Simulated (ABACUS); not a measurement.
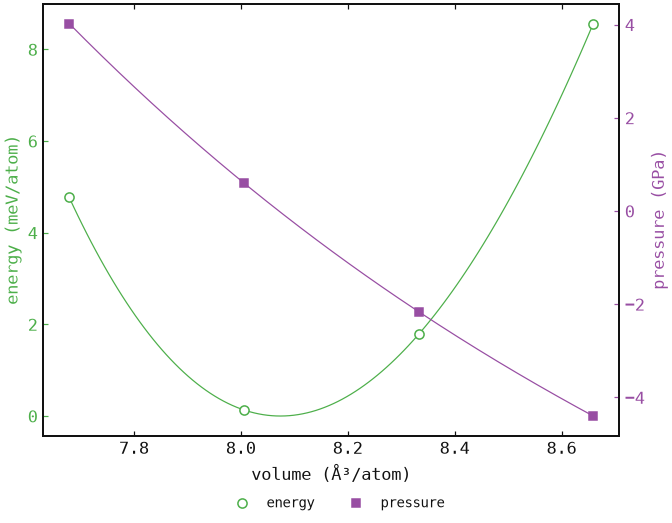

Plotted: energy and pressure against volume for LiF, space group Fm-3m (No. 225).

Structure:
```
CELL_PARAMETERS angstrom
0.00000 2.01400 2.01400
2.01400 0.00000 2.01400
2.01400 2.01400 0.00000
ATOMIC_POSITIONS crystal
F 0.50000 0.50000 0.50000
Li 0.00000 0.00000 0.00000
```

Method: DFT in plane waves or numerical atomic orbitals with pseudopotentials, no spin polarisation; energies at scaled volumes of the given cell, shape and fractions fixed, counted from the fit's minimum, third-order Birch-Murnaghan fit (ABACUS 3.10.1). Level: PBEsol.

k mesh 9×9×9; occupations Fermi–Dirac; smearing width 0.05 eV; potentials SG15 ONCV 1.2 PBE; wave cutoff 1143 eV; density cutoff 4572 eV; program settings basis pw.

**What equilibrium volume and bulk modulus follow from the curve?**

A third-order Birch–Murnaghan fit gives V0 = 8.07 Å³/atom, B0 = 72.7 GPa and B′ = 4.0.

**What does the pressure do across the range?**

It falls from 4.02 GPa at volume 7.6790 Å³/atom to −4.40 GPa at 8.6593 Å³/atom, and changes sign near 8.08 Å³/atom.

Cost: 5 timed runs behind this (PBEsol equation of state; inputs of 2 atoms) took 1.1 to 5.6 s of wall time each (median 1.1 s), on 4 MPI ranks of Intel Xeon Platinum 8488C (Sapphire Rapids). Launch command: `OMP_NUM_THREADS=1 mpirun -np 4 abacus > log`. The hosts were shared, so the times are rough.
